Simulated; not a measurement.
**Predicting a coupling of GdCoC2 from a short series in isotropic strain**

How does one exchange coupling of GdCoC2 follow strain? One row of the series is withheld as a test of the fit.

Method: PBEsol with U = 6 eV on Gd f; plane-wave spin-polarised DFT, collinear, default PAW files, exchange couplings from one run's states.

### 1. Starting point

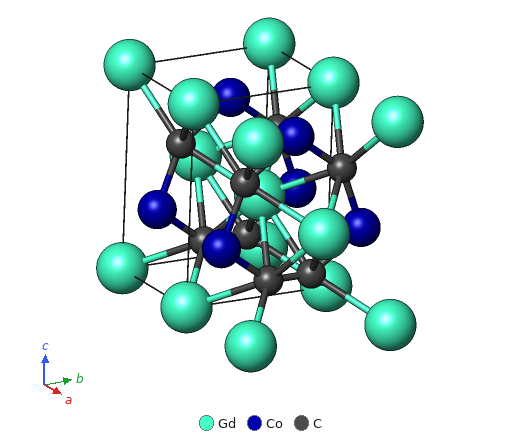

The cell as given, slightly off an axis (gadolinium teal, cobalt blue, carbon dark grey). 2×1×1 cells are drawn. This picture shows the conventional cell, with its axes. Some periodic images of atoms are drawn too.

### 2. The reference run

input.yaml reads:

```yaml
crystal:
  lattice:
    - [3.64299258, 0.0, 0.0]
    - [0.0, 2.241891455, 3.00195004]
    - [0.0, -2.241891455, 3.00195004]
  atoms:
    - { symbol: Gd, position: [0.0, 0.00388472, 0.00388472], spin: 7.0 }
    - { symbol: Co, position: [0.5, 0.38828412, 0.38828412] }
    - { symbol: C, position: [0.5, 0.84968538, 0.54313322] }
    - { symbol: C, position: [0.5, 0.54313322, 0.84968538] }
magnetization:
  spin_polarized: true
kpoints:
  mp_grid: { grid: [12, 12, 12] }
  band_path:
    path:
      - [0.0, 0.0, 0.0]
      - [0.0, 0.5, 0.5]
      - [0.0, 0.6105680659, 0.3894319341]
      - [0.0, 0.3894319341, -0.3894319341]
      - [0.0, 0.0, 0.0]
      - [0.5, 0.0, 0.0]
      - [0.5, 0.3894319341, -0.3894319341]
    npoints: 11
hamiltonian:
  xc: pbesol
  hubbard:
    sites: [{ species: Gd, l: f, u_eff: 6.0 }]
    projectors: ortho-atomic
scf:
  occupations: { method: fermi_dirac, width: 0.1 }
  lower_state_search: "off"
output:
  write_bands: true
  eigenstates:
    nscf_kmesh: { grid: [12, 12, 12] }
    top_band: c66
    exchange_couplings: { magnetic: [{ species: Gd }] }
checkpoint:
  read: ground.run
```

Started as:

```console
$ dft run input.yaml --threads 4 --pin off --max-ram 8192MiB --backend cpu --events-out ev --progress --plain --runs-dir out
```

Numbers of over 12 decimals in the logs are rounded to 6 here.

Log:

```text
[...]
k-point 1 ↑: bands = [... 18 lower, 10.8974, 11.7613, 12.3875, 13.7810, 13.9201, 14.0894, 15.0449, 16.1678, ... 4 higher]
  k-point 2 ↑: bands = [... 18 lower, 11.0894, 11.5656, 12.5470, 13.5436, 13.8098, 14.0290, 14.9057, 16.1460, ... 4 higher]
  k-point 300 ↓: bands = [... 18 lower, 15.5391, 17.8882, 18.6348, 18.8364, 18.8626, 18.8737, 18.9098, 19.0006, ... 4 higher]
Occupation matrices written to <dir>
[key lines of the parts left out:]
SCF converged after 2 iterations
Magnetization: 7.0210 μB (25.0105 up, 17.9895 down)
Free energy (F): -14815.628142 eV
Fermi energy:    15.310474 eV
```

It took 7.8 min on 4 threads of AMD EPYC 9R45, shared host; peak memory 4.2 GiB.

The state is ferromagnetic, the couplings are taken by the formula for constrained moments, and E = −Σ J_ij e_i·e_j over ordered pairs of unit vectors. The series follows the Gd–Gd pairs at 3.64 Å that are the strongest in this run. The other runs scale the cell and the atoms with it by 1 + ε, without relaxing, and converge the same order anew.

### 3. The series

| strain ε (%) | J (meV) | mean-field temperature (K) | largest moment (μB) | cheapest rotation on the mesh | gap |
| --- | --- | --- | --- | --- | --- |
| -4 | 0.4332 | 21.6 | 6.94 | not negative | none |
| -2 | ? | ? | ? | ? | ? |
| 0 | 0.3888 | 21.3 | 6.98 | not negative | none |
| +2 | 0.3886 | 22.6 | 7.00 | not negative | none |

The cheapest rotation is the lowest energy of a small turn of the moments; a negative one marks a state that is not the lowest by its couplings. Wanted: J at strain ε = -2 %.

### 4. The fit

J is a net of several terms, and no law is assured; as a first guess try a power of the distance, |J| ∝ d^(−n), a straight line of ln|J| against ln(1 + ε): ln|J| = a + b ln(1 + ε), with n = −b.

| x = ln(1 + ε) | y = ln\|J\| | x − x̄ | y − ȳ | fit |
| --- | --- | --- | --- | --- |
| -0.04082 | -0.8366 | -0.0338 | 0.0723 | -0.8439 |
| 0 | -0.9447 | 0.00701 | -0.0359 | -0.9223 |
| 0.01980 | -0.9452 | 0.0268 | -0.0364 | -0.9603 |

With x̄ = -0.007006 and ȳ = -0.9088, least squares gives b = Σ(x − x̄)(y − ȳ)/Σ(x − x̄)² = -1.920 and a = ȳ − b x̄ = -0.9223. At x = -0.02020 the line gives y = -0.8835, so J = 0.413 meV.

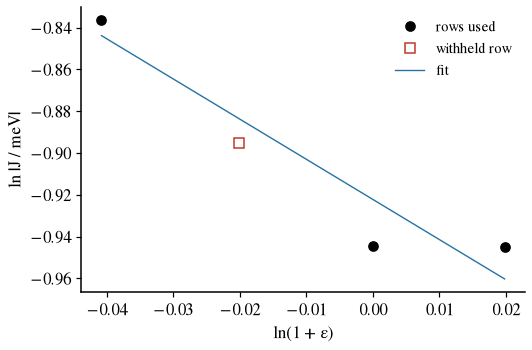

The straight-line fit, with the withheld run beside it.

### 5. Summary of results

| Item | Value |
| --- | --- |
| J predicted by the fit | 0.413 meV |
| J of the withheld run | 0.408 meV |
| mean-field temperature of the withheld run | 21.2 K |
| largest moment of the withheld run | 6.96 μB |
| its cheapest rotation and gap | not negative, none |

The fit predicts 0.413 meV, and the withheld run gave 0.408 meV: a miss of 1.2 %. The line holds the rows used within 3 % of J. The mean exponent is n = 1.9; between neighbouring rows it runs from 0.026 to 2.6.

**Limits.** Leaving out the upper third of the empty bands moves the rigid couplings by up to 7.0 % in these runs, a measure of how firm the rows are. Computed site moments are counted inside spheres whose size follows the cell. Atoms were strained with the cell and not relaxed. Couplings of f moments are uncertain: rigid ones can be several times the constrained ones, and both can miss. Temperatures are mean-field values for classical spins, which lie above the model's own transition. The cell is a computed entry of a database, at its computed volume; whether it is the phase that this substance takes at low temperature was not checked, so the results belong to this structure alone. The program's own search for lower states was off in the run that this rests on. The 4f shell is half filled, so it carries no orbital moment to first order.

[Logs and program files are shortened in this print: banners, set-up blocks, solver, clock and traceback lines can be left out without a mark of their own.]

[Logs are printed without paths, hosts, clocks, repeated set-up lines and the standing remarks that a program may print on its own settings, such as how far it seeks lower states.]

[Hosts, paths, dates, database ids (printed as entryN), source tags and the programs' standing remarks are cut or masked in the printed files.]

[Where a cell is said to come from a database of computed structures, the database is the Materials Project.]
